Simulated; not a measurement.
# AlC (quartet): correlated methods under varied settings at distance Al1–C2 = 2.688 Å

What do other methods and options give for AlC (quartet) at this geometry, and how long do they take?

Method: the settings change from run to run; program: unnamed code, Gaussian basis.

10 further runs of the same task are left out: 1 for a mislabelled method, 7 that didn't finish, 2 set aside as unsound or not needed.

## Step 1: The geometry

The geometry derives from a PBE0/def2-TZVP stationary point (not a proven minimum). One bond is set to the value named and the two fragments are kept rigid.

2 atoms, charge 0, spin multiplicity 4.

Atoms are counted from 1 here; the program's logs count them from 0.

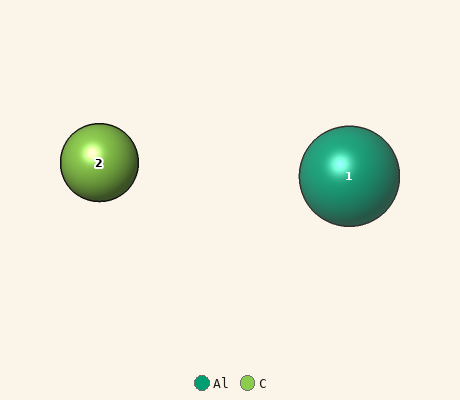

The structure; aluminium teal, carbon green; atoms are numbered from 1 in the order of the file.

## Step 2: CCSD on ROHF/cc-pVDZ

in.yaml reads:

```yaml
crystal:
  periodic: [false, false, false]
  atoms:
    - {symbol: Al, position_ang: [0.000000, 0.000000, 0.000000]}
    - {symbol: C, position_ang: [0.000000, 0.000000, 2.688000]}
basis:
  gaussian: {orbitals: cc-pVDZ}
magnetization: {spin_polarized: false, initial_magnetization: 3}
correlation: {method: ccsd, electrons: valence}
output: {forces: true}
```

The run is started by

```console
> dft run in.yaml --threads 1 --pin off --events-out ev --progress --plain --max-ram 2393MiB
```

What it wrote:

```text
Functional definition: HF
  name "HF"
  cite "Fock, Z. Phys. 61, 126 (1930) doi:10.1007/BF01340294"
  parent pbe
  exchange = exact_x
  correlation = 0
315 factors; integrals over basis functions are off by at most 6.2e-4 eV
mean field evaluation 1: about -7607.3942 eV, gradient 8.3e0 eV
mean field evaluation 2: about -7607.3953 eV, gradient 8.3e0 eV
mean field evaluation 4: about -7608.1728 eV, gradient 4.5e0 eV
mean field evaluation 8: about -7608.3895 eV, gradient 4.3e-1 eV
mean field evaluation 16: about -7607.6873 eV, gradient 6.2e0 eV
mean field evaluation 32: about -7604.0865 eV, gradient 1.7e1 eV
mean field evaluation 64: about -7606.7261 eV, gradient 2.1e-1 eV
mean field evaluation 96: about -7606.7230 eV, gradient 7.8e-3 eV
mean field evaluation 128: about -7605.5407 eV, gradient 2.0e-1 eV
mean field evaluation 160: about -7606.7517 eV, gradient 1.1e-2 eV
mean field evaluation 192: about -7606.7226 eV, gradient 1.3e-1 eV
mean field evaluation 224: about -7605.5419 eV, gradient 1.8e-3 eV
mean field evaluation 256: about -7601.5248 eV, gradient 8.5e-2 eV
mean field evaluation 288: about -7607.8638 eV, gradient 2.6e0 eV
mean field evaluation 320: about -7602.6736 eV, gradient 2.5e-4 eV
mean field evaluation 352: about -7605.9422 eV, gradient 8.5e-3 eV
mean field evaluation 384: about -7605.5419 eV, gradient 2.5e-3 eV
mean field evaluation 416: about -7605.5419 eV, gradient 2.7e-3 eV
mean field evaluation 448: about -7606.7230 eV, gradient 1.4e-2 eV
mean field evaluation 480: about -7606.9126 eV, gradient 2.9e0 eV
mean field evaluation 512: about -7605.5419 eV, gradient 9.3e-5 eV
mean field evaluation 544: about -7600.9832 eV, gradient 1.7e1 eV
mean field -7608.39513694 eV, -279.6033641269 hartree, gradient 4.5e-6 eV, S^2 3.750000; 9 other end points of the search recorded, 0 dependent functions left out
mean field evaluation 576: about -7608.4650 eV, gradient 2.6e-4 eV
mean field evaluation 608: about -7606.9929 eV, gradient 2.6e-2 eV
determinant -7608.39513694 eV, -279.6033641269 hartree, with singles and doubles -7612.18960382 eV, -279.7428082130 hartree
determinant -7606.75167703 eV, -279.5429680893 hartree, with singles and doubles -7610.38889209 eV, -279.6766332775 hartree
determinant -7606.72303583 eV, -279.5419155447 hartree, with singles and doubles -7610.39411707 eV, -279.6768252918 hartree
determinant -7605.94223911 eV, -279.5132217945 hartree, with singles and doubles -7610.09736763 eV, -279.6659199511 hartree
determinant -7605.54190919 eV, -279.4985099411 hartree, with singles and doubles -7609.20293959 eV, -279.6330503268 hartree
6 core orbitals not correlated: weight in the atoms' cores, before any rotation towards them, 1.000 or more for the frozen orbitals, at most 0.000 for the correlated occupied ones
reference -7608.39513694 eV, -279.6033641269 hartree; 5, 2 occupied and 21, 24 virtual orbitals, 315 factors
second order -2.86558769 eV of doubles, -0.03254521 eV of singles
cycle   1  -3.79434066 eV  change    1.3e-4 eV  update   2.9e-3
cycle   2  -3.79477732 eV  change   -4.4e-4 eV  update   2.2e-3
cycle   3  -3.79494141 eV  change   -1.6e-4 eV  update   1.4e-3
cycle   4  -3.79589004 eV  change   -9.5e-4 eV  update   6.6e-4
cycle   5  -3.79645874 eV  change   -5.7e-4 eV  update   1.4e-4
cycle   6  -3.79669924 eV  change   -2.4e-4 eV  update   8.3e-5
cycle   7  -3.79671534 eV  change   -1.6e-5 eV  update   3.2e-5
cycle   8  -3.79669800 eV  change    1.7e-5 eV  update   1.4e-5
cycle   9  -3.79669584 eV  change    2.2e-6 eV  update   4.7e-6
cycle  10  -3.79669790 eV  change   -2.1e-6 eV  update   2.3e-6
cycle  11  -3.79669819 eV  change   -2.9e-7 eV  update   1.1e-6
the calculation of the forces begins
Total energy: -7612.19183512 eV, -279.7428902118 hartree
Atom 0 at     0.000000     0.000000     0.000000 Å, force    -0.000000    -0.000000     2.204492 eV/Å
Atom 1 at     0.000000     0.000000     2.688000 Å, force     0.000000    -0.000000    -2.204492 eV/Å
Dipole moment:     0.000000    -0.000000    -0.899964 e Å
```

It took 1.8 s on 1 thread of Arm Neoverse V1, shared host.

From the report: correlation -3.7967 eV; T1 0.048; largest double amplitude 0.08.

## Step 3: FCI/STO-3G

in.yaml reads:

```yaml
crystal:
  periodic: [false, false, false]
  atoms:
    - {symbol: Al, position_ang: [0.000000, 0.000000, 0.000000]}
    - {symbol: C, position_ang: [0.000000, 0.000000, 2.688000]}
basis:
  gaussian: {orbitals: STO-3G, point_charges: [{charge: 0.50, position_ang: [4.677, 0.589, 0.671]}]}
magnetization: {spin_polarized: false, initial_magnetization: 3}
correlation: {method: fci, electrons: valence}
accuracy: high
output: {forces: true}
```

The command is unchanged.

What it wrote:

```text
Functional definition: HF
  name "HF"
  cite "Fock, Z. Phys. 61, 126 (1930) doi:10.1007/BF01340294"
  parent pbe
  exchange = exact_x
  correlation = 0
217 factors; integrals over basis functions are off by at most 1.6e-8 eV
mean field evaluation 1: about -7512.1843 eV, gradient 1.1e1 eV
mean field evaluation 2: about -7512.1986 eV, gradient 1.1e1 eV
mean field evaluation 4: about -7513.1865 eV, gradient 6.3e0 eV
mean field evaluation 8: about -7513.9529 eV, gradient 1.9e0 eV
mean field evaluation 16: about -7514.0207 eV, gradient 3.7e-4 eV
mean field evaluation 32: about -7514.0086 eV, gradient 6.6e-1 eV
mean field -7514.02069227 eV, -276.1351672548 hartree, gradient 2.9e-8 eV, S^2 3.750000; 5 other end points of the search recorded, 0 dependent functions left out
mean field evaluation 64: about -7511.8495 eV, gradient 1.1e1 eV
6 core orbitals not correlated: weight in the atoms' cores, before any rotation towards them, 1.000 or more for the frozen orbitals, at most 0.000 for the correlated occupied ones
reference -7514.02069227 eV, -276.1351672548 hartree; 5, 2 occupied and 3, 6 virtual orbitals, 217 factors
state -7515.50017332 eV, -276.1895371805 hartree
the calculation of the forces begins
Total energy: -7515.50017332 eV, -276.1895371805 hartree
Atom 0 at     0.000000     0.000000     0.000000 Å, force    -0.126023    -0.015871     3.939071 eV/Å
Atom 1 at     0.000000     0.000000     2.688000 Å, force     0.098660     0.012425    -3.999699 eV/Å
Dipole moment:    -0.039230    -0.004940    -0.998762 e Å
```

Wall time 0.3 s (1 thread of Arm Neoverse V1, shared host).

From the report: 1,568 determinants.

## Step 4: MP2 on ROHF/6-31G

in.yaml reads:

```yaml
crystal:
  periodic: [false, false, false]
  atoms:
    - {symbol: Al, position_ang: [0.000000, 0.000000, 0.000000]}
    - {symbol: C, position_ang: [0.000000, 0.000000, 2.688000]}
basis:
  gaussian: {orbitals: 6-31G}
magnetization: {spin_polarized: false, initial_magnetization: 3}
correlation: {method: mp2, electrons: outside_noble_gas}
scf: {lower_state_search: off}
output: {forces: true}
```

The command is unchanged.

What it wrote:

```text
Functional definition: HF
  name "HF"
  cite "Fock, Z. Phys. 61, 126 (1930) doi:10.1007/BF01340294"
  parent pbe
  exchange = exact_x
  correlation = 0
these checks for a lower state are left out or cut short: starts, cluster_reference, orbital_swaps, neighbouring_geometries, increment
265 factors; integrals over basis functions are off by at most 1.6e-4 eV
mean field evaluation 1: about -7606.6522 eV, gradient 7.1e0 eV
mean field evaluation 2: about -7606.6726 eV, gradient 7.2e0 eV
mean field evaluation 4: about -7607.3666 eV, gradient 4.2e0 eV
mean field evaluation 8: about -7607.5443 eV, gradient 1.2e0 eV
mean field evaluation 16: about -7607.5754 eV, gradient 1.4e-6 eV
mean field -7607.57539282 eV, -279.5732390862 hartree, gradient 2.8e-6 eV, S^2 3.750000; 0 other end points of the search recorded, 0 dependent functions left out
6 core orbitals not correlated: weight in the atoms' cores, before any rotation towards them, 1.000 or more for the frozen orbitals, at most 0.000 for the correlated occupied ones
reference -7607.57539282 eV, -279.5732390862 hartree; 5, 2 occupied and 11, 14 virtual orbitals, 265 factors
second order -1.59621104 eV of doubles, -0.03244470 eV of singles
the calculation of the forces begins
Total energy: -7609.20404855 eV, -279.6330910806 hartree
Atom 0 at     0.000000     0.000000     0.000000 Å, force    -0.000000    -0.000000     2.168964 eV/Å
Atom 1 at     0.000000     0.000000     2.688000 Å, force    -0.000000    -0.000000    -2.168964 eV/Å
Dipole moment:    -0.000000    -0.000000    -0.869606 e Å
Checks for a lower state left out: starts, cluster_reference, orbital_swaps, neighbouring_geometries, increment
```

Wall time 0.21 s (1 thread of Arm Neoverse V1, shared host).

## Step 5: CCSD(T) on UHF/def2-mTZVP

in.yaml reads:

```yaml
crystal:
  periodic: [false, false, false]
  atoms:
    - {symbol: Al, position_ang: [0.000000, 0.000000, 0.000000]}
    - {symbol: C, position_ang: [0.000000, 0.000000, 2.688000]}
basis:
  gaussian: {orbitals: def2-mTZVP}
magnetization: {spin_polarized: true, initial_magnetization: 3}
correlation: {method: ccsd_t, electrons: all}
```

The command is unchanged.

What it wrote:

```text
Functional definition: HF
  name "HF"
  cite "Fock, Z. Phys. 61, 126 (1930) doi:10.1007/BF01340294"
  parent pbe
  exchange = exact_x
  correlation = 0
365 factors; integrals over basis functions are off by at most 3.6e-4 eV
mean field evaluation 1: about -7607.0132 eV, gradient 1.2e1 eV
mean field evaluation 2: about -7607.0302 eV, gradient 1.2e1 eV
mean field evaluation 4: about -7608.4909 eV, gradient 1.7e0 eV
mean field evaluation 8: about -7608.5959 eV, gradient 5.2e-1 eV
mean field evaluation 16: about -7608.6096 eV, gradient 3.5e-6 eV
mean field evaluation 32: about -7607.0720 eV, gradient 3.5e-3 eV
mean field evaluation 64: about -7608.6068 eV, gradient 1.7e-1 eV
mean field evaluation 96: about -7607.0249 eV, gradient 7.0e-1 eV
mean field evaluation 128: about -7607.0717 eV, gradient 7.0e-2 eV
mean field evaluation 160: about -7607.6941 eV, gradient 8.8e-1 eV
mean field evaluation 192: about -7607.5245 eV, gradient 2.5e0 eV
mean field evaluation 224: about -7607.5242 eV, gradient 2.5e0 eV
mean field evaluation 256: about -7605.8333 eV, gradient 8.2e-1 eV
mean field evaluation 288: about -7602.9626 eV, gradient 3.2e-3 eV
mean field evaluation 320: about -7604.5562 eV, gradient 1.1e0 eV
mean field evaluation 352: about -7604.8664 eV, gradient 9.4e-2 eV
mean field evaluation 384: about -7607.0219 eV, gradient 1.5e-2 eV
mean field evaluation 416: about -7607.0514 eV, gradient 9.5e-1 eV
mean field evaluation 448: about -7607.4970 eV, gradient 1.0e0 eV
mean field evaluation 480: about -7607.2745 eV, gradient 2.5e0 eV
mean field -7608.60955634 eV, -279.6112438947 hartree, gradient 3.5e-6 eV, S^2 3.768814; 12 other end points of the search recorded, 0 dependent functions left out
determinant -7608.60955634 eV, -279.6112438947 hartree, with singles and doubles -7614.66971363 eV, -279.8339505673 hartree
determinant -7607.07201711 eV, -279.5547403702 hartree, with singles and doubles -7612.75669794 eV, -279.7636485375 hartree
determinant -7607.02190551 eV, -279.5528988028 hartree, with singles and doubles -7612.76209299 eV, -279.7638468020 hartree
determinant -7605.85297509 eV, -279.5099414024 hartree, with singles and doubles -7611.67457999 eV, -279.7238814361 hartree
reference -7608.60955634 eV, -279.6112438947 hartree; 11, 8 occupied and 30, 33 virtual orbitals, 365 factors
second order -5.21216866 eV of doubles, -0.00000000 eV of singles
cycle   1  -6.05894966 eV  change    1.2e-3 eV  update   2.5e-3
cycle   2  -6.05972292 eV  change   -7.7e-4 eV  update   1.9e-3
cycle   3  -6.05936849 eV  change    3.5e-4 eV  update   1.0e-3
cycle   4  -6.05986530 eV  change   -5.0e-4 eV  update   5.6e-4
cycle   5  -6.06064744 eV  change   -7.8e-4 eV  update   1.6e-4
cycle   6  -6.06087303 eV  change   -2.3e-4 eV  update   6.5e-5
cycle   7  -6.06086353 eV  change    9.5e-6 eV  update   2.3e-5
perturbative correction -0.16984217 eV, -0.0062415845 hartree
Total energy: -7614.84026204 eV, -279.8402181059 hartree
```

Run time: 4.5 s. Hardware: 1 thread of Arm Neoverse V1, shared host.

From the report: ⟨S²⟩ of the determinant 3.769 (pure quartet: 3.75); correlation -6.2307 eV; T1 0.026; largest double amplitude 0.08.

[end of part 1 of 2]
